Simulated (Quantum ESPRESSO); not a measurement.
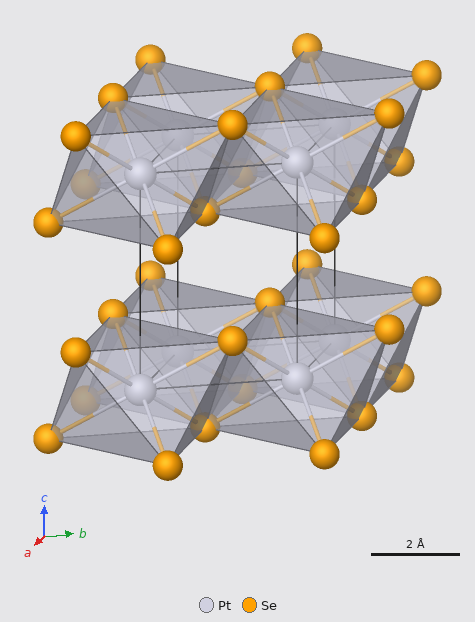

**Figure 1.** The structure as given in the input (polyhedral view of the cell of the calculation, seen slightly off an axis; polyhedra are completed across the faces of the cell).

## Single-point calculation, with input and output: PtSe₂ (part 1 of 2)

- system: PtSe₂ (3 atoms in the cell)
- method: Kohn-Sham DFT of a periodic cell, PBEsol, DFT+U, PseudoDojo 0.4.1 SR PBEsol standard, no spin polarisation (Quantum ESPRESSO 7.5)

The structure derives from an entry of the Crystallography Open Database.

## The input
```
&CONTROL
  calculation = 'scf'
  prefix = 'pwscf'
  outdir = './tmp'
  pseudo_dir = './pseudo'
  tprnfor = .true.
  disk_io = 'nowf'
/
&SYSTEM
  ibrav = 0
  nat = 3
  ntyp = 2
  ecutwfc = 86
  nbnd = 37
  occupations = 'smearing'
  smearing = 'gaussian'
  degauss = 0.00367493
  nosym = .true.
/
&ELECTRONS
  conv_thr = 7.5d-07
  electron_maxstep = 100
  mixing_beta = 0.3
  mixing_ndim = 12
  startingpot = 'file'
/
ATOMIC_SPECIES
Pt   195.0840 Pt.upf
Se    78.9710 Se.upf
CELL_PARAMETERS angstrom
   3.7240002900    0.0000000000    0.0000000000
  -1.8620001500    3.2250788600    0.0000000000
   0.0000000000    0.0000000000    5.0619995800
ATOMIC_POSITIONS crystal
Pt     0.0000000000    0.0000000000    0.0000000000
Se     0.3333333333    0.6666666667    0.2500000000
Se     0.6666666667    0.3333333333    0.7500000000
K_POINTS automatic
3 3 2 0 0 0
HUBBARD {ortho-atomic}
U Pt-5d 7.0
```

## File start.in
```
&CONTROL
  calculation = 'scf'
  prefix = 'pwscf'
  outdir = './tmp'
  pseudo_dir = './pseudo'
  disk_io = 'nowf'
/
&SYSTEM
  ibrav = 0
  nat = 3
  ntyp = 2
  ecutwfc = 86
  nbnd = 37
  occupations = 'smearing'
  smearing = 'gaussian'
  degauss = 0.00367493
  nosym = .true.
/
&ELECTRONS
  conv_thr = 7.5d-07
  electron_maxstep = 1
  mixing_beta = 0.3
  mixing_ndim = 12
  scf_must_converge = .false.
/
ATOMIC_SPECIES
Pt   195.0840 Pt.upf
Se    78.9710 Se.upf
CELL_PARAMETERS angstrom
   3.7240002900    0.0000000000    0.0000000000
  -1.8620001500    3.2250788600    0.0000000000
   0.0000000000    0.0000000000    5.0619995800
ATOMIC_POSITIONS crystal
Pt     0.0000000000    0.0000000000    0.0000000000
Se     0.3333333333    0.6666666667    0.2500000000
Se     0.6666666667    0.3333333333    0.7500000000
K_POINTS automatic
3 3 2 0 0 0
HUBBARD {ortho-atomic}
U Pt-5d 7.0
```

Hardware: 1 thread of Arm Neoverse V2, 24 GiB of memory available, shared host.

Run as:
```bash
OMP_NUM_THREADS=1 pw.x -in start.in > start.out
cp occup.txt tmp/pwscf.save/occup.txt
OMP_NUM_THREADS=1 pw.x -in pw.in > pw.out
```

## The program's output
```
This program is part of the open-source Quantum ESPRESSO suite
     for quantum simulation of materials; please cite
         "P. Giannozzi et al., J. Phys.:Condens. Matter 21 395502 (2009);
         "P. Giannozzi et al., J. Phys.:Condens. Matter 29 465901 (2017);
         "P. Giannozzi et al., J. Chem. Phys. 152 154105 (2020);
          URL
     in publications or presentations arising from this work. More details at

     G-vector sticks info
     --------------------
     sticks:   dense  smooth     PW     G-vecs:    dense   smooth      PW
     Sum        1159    1159    349                44151    44151    6835

     Using Slab Decomposition

     bravais-lattice index     =            0
     lattice parameter (alat)  =       7.0373  a.u.
     unit-cell volume          =     410.2690 (a.u.)^3
     number of atoms/cell      =            3
     number of atomic types    =            2
     number of electrons       =        50.00
     number of Kohn-Sham states=           37
     kinetic-energy cutoff     =      86.0000  Ry
     charge density cutoff     =     344.0000  Ry
     scf convergence threshold =      7.5E-07
     mixing beta               =       0.3000
     number of iterations used =           12  plain     mixing
     Exchange-correlation= PBESOL
                           (   1   4  10   8   0   0   0)
     Hubbard projectors: ortho-atomic
     Hubbard parameters of DFT+U (Dudarev formulation) in eV:
     U(Pt-5d) =  7.0000

     Internal variables: lda_plus_u =T, lda_plus_u_kind = 0

     Internal variables: orbital_resolved =F, hub_pot_fix =F, apply_U = F

     celldm(1)=   7.037341  celldm(2)=   0.000000  celldm(3)=   0.000000
     celldm(4)=   0.000000  celldm(5)=   0.000000  celldm(6)=   0.000000

     crystal axes: (cart. coord. in units of alat)
               a(1) = (   1.000000   0.000000   0.000000 )
               a(2) = (  -0.500000   0.866025   0.000000 )
               a(3) = (   0.000000   0.000000   1.359291 )

     reciprocal axes: (cart. coord. in units 2 pi/alat)
               b(1) = (  1.000000  0.577350 -0.000000 )
               b(2) = (  0.000000  1.154701  0.000000 )
               b(3) = (  0.000000 -0.000000  0.735678 )

     PseudoPot. # 1 for Pt read from file:
     Pt.upf
     Pseudo is Norm-conserving + core correction, Zval = 18.0
     Generated using ONCVPSP code by D. R. Hamann
     Using radial grid of 1358 points,  8 beta functions with:
                l(1) =   0
                l(2) =   0
                l(3) =   1
                l(4) =   1
                l(5) =   2
                l(6) =   2
                l(7) =   3
                l(8) =   3

     PseudoPot. # 2 for Se read from file:
     Se.upf
     Pseudo is Norm-conserving + core correction, Zval = 16.0
     Generated using ONCVPSP code by D. R. Hamann
     Using radial grid of 1198 points,  6 beta functions with:
                l(1) =   0
                l(2) =   0
                l(3) =   1
                l(4) =   1
                l(5) =   2
                l(6) =   2

     atomic species   valence    mass     pseudopotential
     Pt               18.00   195.08400     Pt( 1.00)
     Se               16.00    78.97100     Se( 1.00)

     No symmetry found

   Cartesian axes

     site n.     atom                  positions (alat units)
         1        Pt     tau(   1) = (   0.0000000   0.0000000   0.0000000  )
         2        Se     tau(   2) = (  -0.0000000   0.5773503   0.3398227  )
         3        Se     tau(   3) = (   0.5000000   0.2886751   1.0194681  )

     number of k points=    10  Gaussian smearing, width (Ry)=  0.0037
                       cart. coord. in units 2pi/alat
        k(    1) = (   0.0000000   0.0000000   0.0000000), wk =   0.1111111
        k(    2) = (   0.0000000   0.0000000  -0.3678389), wk =   0.1111111
        k(    3) = (   0.0000000   0.3849002   0.0000000), wk =   0.2222222
        k(    4) = (   0.0000000   0.3849002  -0.3678389), wk =   0.2222222
        k(    5) = (   0.3333333   0.1924501   0.0000000), wk =   0.2222222
        k(    6) = (   0.3333333   0.1924501  -0.3678389), wk =   0.2222222
        k(    7) = (   0.3333333   0.5773503   0.0000000), wk =   0.2222222
        k(    8) = (   0.3333333   0.5773503  -0.3678389), wk =   0.2222222
        k(    9) = (   0.3333333  -0.1924501   0.0000000), wk =   0.2222222
        k(   10) = (   0.3333333  -0.1924501  -0.3678389), wk =   0.2222222

     Dense  grid:    44151 G-vectors     FFT dimensions: (  45,  45,  60)

     The initial density is read from file :
     ./tmp/pwscf.save/charge-density

     STARTING HUBBARD OCCUPATIONS:

     =================== HUBBARD OCCUPATIONS ===================
     ------------------------ ATOM    1 ------------------------
     Tr[ns(  1)] =   6.00000
     eigenvalues:
      -0.000  0.000  1.000  1.000  1.000
     eigenvectors (columns):
      -0.577  0.329  0.344 -0.663  0.004
       0.253  0.075  0.278 -0.044 -0.923
      -0.522 -0.503  0.505  0.466 -0.054
      -0.567  0.290 -0.621  0.313 -0.333
       0.099  0.741  0.405  0.493  0.186
     occupation matrix ns (before diag.):
       0.558  0.121 -0.136 -0.423 -0.187
       0.121  0.931  0.170  0.121 -0.081
      -0.136  0.170  0.475 -0.149  0.424
      -0.423  0.121 -0.149  0.595 -0.159
      -0.187 -0.081  0.424 -0.159  0.442

     Number of occupied Hubbard levels =    6.0000

     Atomic wfc used for Hubbard projectors are orthogonalized

     Starting wfcs are   28 randomized atomic wfcs +    9 random wfcs

     Self-consistent Calculation

     iteration #  1     ecut=    86.00 Ry     beta= 0.30
     Davidson diagonalization with overlap
     c_bands:  1 eigenvalues not converged
     ethr =  1.00E-05,  avg # of iterations = 15.5

     =================== HUBBARD OCCUPATIONS ===================
     ------------------------ ATOM    1 ------------------------
     Tr[ns(  1)] =   7.62829
     eigenvalues:
       0.413  0.442  0.980  0.989  0.990
     eigenvectors (columns):
      -0.374  0.411 -0.279 -0.738  0.263
       0.263  0.210  0.701 -0.058  0.626
      -0.671 -0.216  0.609 -0.131 -0.340
      -0.530  0.431 -0.130  0.660  0.285
       0.245  0.744  0.208  0.003 -0.585
     occupation matrix ns (before diag.):
       0.815  0.011 -0.095 -0.212 -0.114
       0.011  0.921  0.122  0.032 -0.124
      -0.095  0.122  0.701 -0.153  0.182
      -0.212  0.032 -0.153  0.726 -0.101
      -0.114 -0.124  0.182 -0.101  0.651

     Number of occupied Hubbard levels =    7.6283

     total energy              =    -744.70612603 Ry
     estimated scf accuracy    <       0.78493233 Ry

     iteration #  2     ecut=    86.00 Ry     beta= 0.30
     Davidson diagonalization with overlap
     ethr =  1.57E-03,  avg # of iterations =  1.2

     total energy              =    -745.04581217 Ry
     estimated scf accuracy    <       0.95495468 Ry

     iteration #  3     ecut=    86.00 Ry     beta= 0.30
     Davidson diagonalization with overlap
     ethr =  1.57E-03,  avg # of iterations =  1.0

     total energy              =    -745.31778459 Ry
     estimated scf accuracy    <       0.43562629 Ry

     iteration #  4     ecut=    86.00 Ry     beta= 0.30
     Davidson diagonalization with overlap
     ethr =  8.71E-04,  avg # of iterations =  1.2

     total energy              =    -745.40511559 Ry
     estimated scf accuracy    <       0.05338953 Ry

     iteration #  5     ecut=    86.00 Ry     beta= 0.30
     Davidson diagonalization with overlap
     ethr =  1.07E-04,  avg # of iterations =  1.0

     total energy              =    -745.41582307 Ry
     estimated scf accuracy    <       0.00803592 Ry

     iteration #  6     ecut=    86.00 Ry     beta= 0.30
     Davidson diagonalization with overlap
     ethr =  1.61E-05,  avg # of iterations =  1.1

     total energy              =    -745.41696196 Ry
     estimated scf accuracy    <       0.00161640 Ry

     iteration #  7     ecut=    86.00 Ry     beta= 0.30
     Davidson diagonalization with overlap
     ethr =  3.23E-06,  avg # of iterations =  2.5

     total energy              =    -745.41732359 Ry
     estimated scf accuracy    <       0.00016513 Ry

     iteration #  8     ecut=    86.00 Ry     beta= 0.30
     Davidson diagonalization with overlap
     ethr =  3.30E-07,  avg # of iterations =  1.5

     total energy              =    -745.41735605 Ry
     estimated scf accuracy    <       0.00004365 Ry

     iteration #  9     ecut=    86.00 Ry     beta= 0.30
     Davidson diagonalization with overlap
     ethr =  8.73E-08,  avg # of iterations =  1.1

     total energy              =    -745.41736584 Ry
     estimated scf accuracy    <       0.00001602 Ry

     iteration # 10     ecut=    86.00 Ry     beta= 0.30
     Davidson diagonalization with overlap
     ethr =  3.20E-08,  avg # of iterations =  2.0

     total energy              =    -745.41737192 Ry
     estimated scf accuracy    <       0.00000761 Ry

     iteration # 11     ecut=    86.00 Ry     beta= 0.30
     Davidson diagonalization with overlap
     ethr =  1.52E-08,  avg # of iterations =  2.0

     total energy              =    -745.41737963 Ry
     estimated scf accuracy    <       0.00000201 Ry

     iteration # 12     ecut=    86.00 Ry     beta= 0.30
     Davidson diagonalization with overlap
     ethr =  4.03E-09,  avg # of iterations =  2.0

     End of self-consistent calculation
```

The PBEsol+U single point behind this (3 atoms in its input) took 43 s of wall time on one thread of Arm Neoverse V2. The machine was shared with other jobs.
